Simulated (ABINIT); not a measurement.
**Run report: SnSeS, dielectric calculation (part 1 of 3)**

SnSeS (P3m1, 3 atoms in the cell), computed with Kohn-Sham DFT of a periodic cell, PBEsol, PseudoDojo NC SR PBEsol v0.4.1 standard, no spin polarisation (ABINIT 10.8.3).

The structure derives from a Materials Project entry.

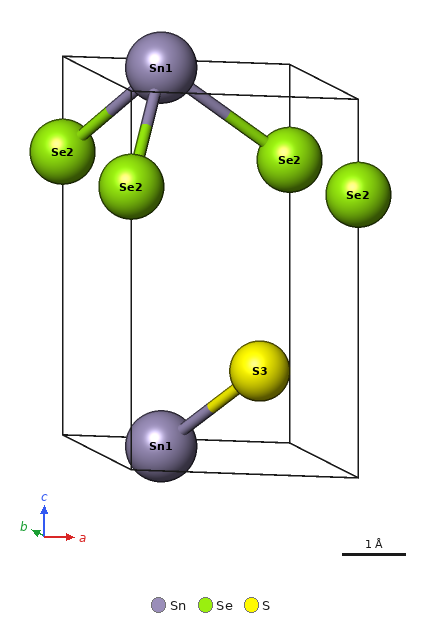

The structure as given in the input (ball-and-stick view of the cell of the calculation, seen slightly off an axis; atoms are numbered from 1 in the order of the input). An atom can appear more than once, as a periodic image. Near neighbours in the periodic cell (some may lie outside the picture): Sn has 3 S at 2.61 Å and 3 Se at 2.69 Å; Se has 3 Sn at 2.69 Å; S has 3 Sn at 2.61 Å.

**Key numbers**

- outcome: converged
- space group (tolerance 0.01 Å): P3m1 (156)
- electrons treated: 36
- free energy: −5736.0466 eV
- Fermi energy: 3.450 eV
- pressure: −0.01 GPa
- largest force (length of the vector): 0.014 eV/Å
- ε∞ (xx, yy, zz): 11.56, 11.56, 7.07
- Born charges (mean of the diagonal): Sn1 (3.99 e); Se2 (−2.02 e); S3 (−1.97 e)
- hardware: 4 threads of AMD EPYC (Zen 3), 32 GiB of memory available, shared host
- wall time: 16 min (CPU time 65 min)
- peak memory: 0.84 GiB

**Remarks**

The settings depart from the standard set-up of this series, which can bear on the numbers. Points of doubt noted for this run: k mesh coarse for field response.

**Input**
```
# Datasets
ndtset 3

# Pseudopotentials
pp_dirpath "./"
pseudos "Sn.upf, Se.upf, S.upf"

# Structure
acell 3*1.0 Angstrom
rprim
     3.7404170900     0.0000000000     0.0000000000
    -1.8702085400     3.2392962200     0.0000000000
     0.0000000000     0.0000000000     6.1600646600
ntypat 3
znucl 50 34 16
natom 3
typat 1 2 3
chkprim 0
chksymtnons 0
tolsym 1.0e-6
xred
            1/3            2/3   0.0077609900
            0.0            0.0   0.7478385300
            2/3            1/3   0.2444014700

# Plane-wave basis
ecut 1170.089609 eV
ecutsm 0.5

# k points
ngkpt 6 6 4
nshiftk 1
shiftk 0.0 0.0 0.5

# Exchange and correlation
ixc -116133

# Bands and occupations
nband 18
occopt 1

# SCF cycle
nstep 80
diemac 6.0

# Output
prteig 0
prtebands 0
prtwf 0
prtden 0
prtpot 0

# Dataset 1: ground state
kptopt1 1
tolvrs1 1.0e-15
prtwf1 1

# Dataset 2: derivatives of the wave functions by k
iscf2 -3
rfelfd2 2
rfdir2 1 1 1
getwfk2 1
kptopt2 2
nqpt2 1
qpt2 0.0 0.0 0.0
tolwfr2 1.0e-18
prtwf2 1

# Dataset 3: response at q = 0 to electric field
rfelfd3 3
rfdir3 1 1 1
getwfk3 1
getddk3 2
kptopt3 2
nqpt3 1
qpt3 0.0 0.0 0.0
tolvrs3 1.0e-8
```

**File mrgddb.in**
```
merged_DDB
SnSeS
2
runo_DS1_DDB
runo_DS3_DDB
```

**File anaddb.abi**
```
ddb_filepath "merged_DDB"
output_file "anaddb.abo"
outdata_prefix "ana"
asr 2
chneut 1
dipdip 1
dieflag 2
enunit 0
```

Launched with:
```bash
mpirun --bind-to none -np 4 abinit run.abi > log 2>&1
mrgddb < mrgddb.in > mrgddb.log 2>&1
anaddb anaddb.abi > anaddb.log 2>&1
```

**Log**
```
.Version 10.8.3 of ABINIT
 DATASET    1 : space group P3 m 1 (#156); Bravais hP (primitive hexag.)
================================================================================
 Values of the parameters that define the memory need for DATASET  1.
     intxc =       0    ionmov =       0      iscf =       7    lmnmax =       6
     lnmax =       6     mgfft =      72  mpssoang =       3    mqgrid =    3437
     natom =       3  nloc_mem =       1    nspden =       1   nspinor =       1
    nsppol =       1      nsym =       6    n1xccc =    2501    ntypat =       3
    occopt =       1   xclevel =       2
       mpw =        6826          nfft =      145800          nkpt =          20
================================================================================
================================================================================

 DATASET    2 : space group P3 m 1 (#156); Bravais hP (primitive hexag.)
================================================================================
 Values of the parameters that define the memory need for DATASET  2 (RF).
     intxc =       0      iscf =      -3    lmnmax =       6     lnmax =       6
     mgfft =      72  mpssoang =       3    mqgrid =    3437     natom =       3
  nloc_mem =       1    nspden =       1   nspinor =       1    nsppol =       1
      nsym =       6    n1xccc =    2501    ntypat =       3    occopt =       1
   xclevel =       2
      nfft =      145800          nkpt =          72
================================================================================
================================================================================

 DATASET    3 : space group P3 m 1 (#156); Bravais hP (primitive hexag.)
================================================================================
 Values of the parameters that define the memory need for DATASET  3 (RF).
     intxc =       0      iscf =       7    lmnmax =       6     lnmax =       6
     mgfft =      72  mpssoang =       3    mqgrid =    3437     natom =       3
  nloc_mem =       1    nspden =       1   nspinor =       1    nsppol =       1
      nsym =       6    n1xccc =    2501    ntypat =       3    occopt =       1
   xclevel =       2
      nfft =      145800          nkpt =          72
================================================================================
================================================================================

--------------------------------------------------------------------------------
------------- Echo of variables that govern the present computation ------------
--------------------------------------------------------------------------------
 -outvars: echo values of preprocessed input variables --------
            acell      1.8897261259E+00  1.8897261259E+00  1.8897261259E+00 Bohr
              amu      1.18710000E+02  7.89600000E+01  3.20660000E+01
          chkprim           0
      chksymtnons           0
           diemac      6.00000000E+00
             ecut      4.30000000E+01 Hartree
           ecutsm      5.00000000E-01 Hartree
           getddk1          0
           getddk2          0
           getddk3          2
           getwfk1          0
           getwfk2          1
           getwfk3          1
             iscf1          7
             iscf2         -3
             iscf3          7
              ixc     -116133
           jdtset        1    2    3
                       outvar_i_n : Printing only first  50 k-points.
           kptopt1          1
           kptopt2          2
           kptopt3          2
         kptrlatt        6    0    0      0    6    0      0    0    4
          kptrlen      4.24101833E+01
            natom           3
            nband1         18
            nband2         18
            nband3         18
           ndtset           3
            ngfft          45      45      72
             nkpt1         20
             nkpt2         72
             nkpt3         72
             nqpt1          0
             nqpt2          1
             nqpt3          1
            nstep          80
             nsym           6
           ntypat           3
        optdriver1          0
        optdriver2          1
        optdriver3          1
           prtden           0
        prtebands           0
           prteig           0
            prtwf1          1
            prtwf2          1
            prtwf3          0
           rfelfd1          0
           rfelfd2          2
           rfelfd3          3
            rprim      3.7404170900E+00  0.0000000000E+00  0.0000000000E+00
                      -1.8702085400E+00  3.2392962200E+00  0.0000000000E+00
                       0.0000000000E+00  0.0000000000E+00  6.1600646600E+00
           shiftk      0.00000000E+00  0.00000000E+00  5.00000000E-01
          spgroup         156
           tolsym      1.00000000E-06
           tolvrs1     1.00000000E-15
           tolvrs2     0.00000000E+00
           tolvrs3     1.00000000E-08
           tolwfr1     0.00000000E+00
           tolwfr2     1.00000000E-18
           tolwfr3     0.00000000E+00
            typat      1  2  3
                       outvars : Printing only first  50 k-points.
           xangst      3.3333334965E-09  2.1595308133E+00  4.7808200226E-02
                       0.0000000000E+00  0.0000000000E+00  4.6067337000E+00
                       1.8702085467E+00  1.0797654067E+00  1.5055288582E+00
            xcart      6.2990873948E-09  4.0809217977E+00  9.0344404999E-02
                       0.0000000000E+00  0.0000000000E+00  8.7054650281E+00
                       3.5341819515E+00  2.0404608988E+00  2.8450372166E+00
             xred      3.3333333333E-01  6.6666666667E-01  7.7609900000E-03
                       0.0000000000E+00  0.0000000000E+00  7.4783853000E-01
                       6.6666666667E-01  3.3333333333E-01  2.4440147000E-01
            znucl       50.00000   34.00000   16.00000

================================================================================

 chkinp: Checking input parameters for consistency, jdtset=   1.

 chkinp: Checking input parameters for consistency, jdtset=   2.

 chkinp: Checking input parameters for consistency, jdtset=   3.

================================================================================
== DATASET  1 ==================================================================

--- !DatasetInfo
iteration_state: {dtset: 1, }
dimensions: {natom: 3, nkpt: 20, mband: 18, nsppol: 1, nspinor: 1, nspden: 1, mpw: 6826, }
cutoff_energies: {ecut:  43.0, pawecutdg:  -1.0, }
electrons: {nelect:   3.60000000E+01, charge:   0.00000000E+00, occopt:   1.00000000E+00, tsmear:   1.00000000E-02, }
meta: {optdriver: 0, ionmov: 0, optcell: 0, iscf: 7, paral_kgb: 0, }
...

 Real(R)+Recip(G) space primitive vectors, cartesian coordinates (Bohr,Bohr^-1):
 R(1)=  7.0683639  0.0000000  0.0000000  G(1)=  0.1414755  0.0816809  0.0000000
 R(2)= -3.5341819  6.1213827  0.0000000  G(2)=  0.0000000  0.1633618  0.0000000
 R(3)=  0.0000000  0.0000000 11.6408351  G(3)=  0.0000000  0.0000000  0.0859045
 Unit cell volume ucvol=  5.0367752E+02 bohr^3
 Angles (23,13,12)=  9.00000000E+01  9.00000000E+01  1.20000000E+02 degrees

 getcut: wavevector=  0.0000  0.0000  0.0000  ngfft=  45  45  72
         ecut(hartree)=     43.000   => boxcut(ratio)=   2.09531

--- Pseudopotential description ------------------------------------------------
- pspini: atom type   1  psp file is ./Sn.upf
  50.00000  14.00000  180301                  znucl, zion, pspdat
12 -116133 2 -1 1628                          pspcod,pspxc,lmax,lloc,mmax
     nproj     2     2     2

- pspini: atom type   2  psp file is ./Se.upf
  34.00000  16.00000  180301                  znucl, zion, pspdat
12 -116133 2 -1 1198                          pspcod,pspxc,lmax,lloc,mmax
     nproj     2     2     2

- pspini: atom type   3  psp file is ./S.upf
  16.00000   6.00000  180301                  znucl, zion, pspdat
12 -116133 2 -1 1146                          pspcod,pspxc,lmax,lloc,mmax
     nproj     2     2     2

   2.53234380E+03                                ecore*ucvol(ha*bohr**3)
--------------------------------------------------------------------------------

================================================================================

--- !BeginCycle
iteration_state: {dtset: 1, }
solver: {iscf: 7, nstep: 80, nline: 4, wfoptalg: 0, }
tolerances: {tolvrs: 1.00E-15, }
...

     iter   Etot(hartree)      deltaE(h)  residm     vres2
 ETOT  1  -206.49895108881    -2.065E+02 1.331E+00 8.814E+02
 ETOT  2  -210.64610204433    -4.147E+00 5.912E-02 1.836E+03
 ETOT  3  -210.77630408772    -1.302E-01 1.535E-02 1.416E+02
 ETOT  4  -210.78794665084    -1.164E-02 3.104E-03 1.000E+02
 ETOT  5  -210.79491839353    -6.972E-03 1.264E-03 7.492E+00
 ETOT  6  -210.79579429027    -8.759E-04 1.163E-04 1.268E-01
 ETOT  7  -210.79582020494    -2.591E-05 3.994E-05 1.109E-02
 ETOT  8  -210.79582373535    -3.530E-06 3.395E-06 4.506E-03
 ETOT  9  -210.79582439056    -6.552E-07 1.391E-06 9.712E-05
 ETOT 10  -210.79582447352    -8.296E-08 1.054E-07 7.110E-06
 ETOT 11  -210.79582448631    -1.279E-08 4.551E-08 5.587E-07
 ETOT 12  -210.79582448855    -2.231E-09 3.477E-09 5.508E-08
 ETOT 13  -210.79582448894    -3.964E-10 1.544E-09 6.998E-09
 ETOT 14  -210.79582448901    -6.909E-11 1.202E-10 1.775E-10
 ETOT 15  -210.79582448903    -1.427E-11 5.232E-11 1.098E-11
 ETOT 16  -210.79582448903    -2.927E-12 4.106E-12 2.324E-11
 ETOT 17  -210.79582448903     1.364E-12 1.827E-12 1.119E-12
 ETOT 18  -210.79582448903     5.684E-13 1.447E-13 3.237E-13
 ETOT 19  -210.79582448903    -2.018E-12 6.394E-14 5.695E-15
 ETOT 20  -210.79582448903     2.842E-14 5.056E-15 4.829E-14
 ETOT 21  -210.79582448903    -8.242E-13 2.263E-15 3.809E-16

 At SCF step   21       vres2   =  3.81E-16 < tolvrs=  1.00E-15 =>converged.

 Cartesian components of stress tensor (hartree/bohr^3)
  sigma(1 1)= -1.05669770E-06  sigma(3 2)=  0.00000000E+00
  sigma(2 2)= -1.05669345E-06  sigma(3 1)=  0.00000000E+00
  sigma(3 3)=  2.68860075E-06  sigma(2 1)= -1.54060348E-11
```
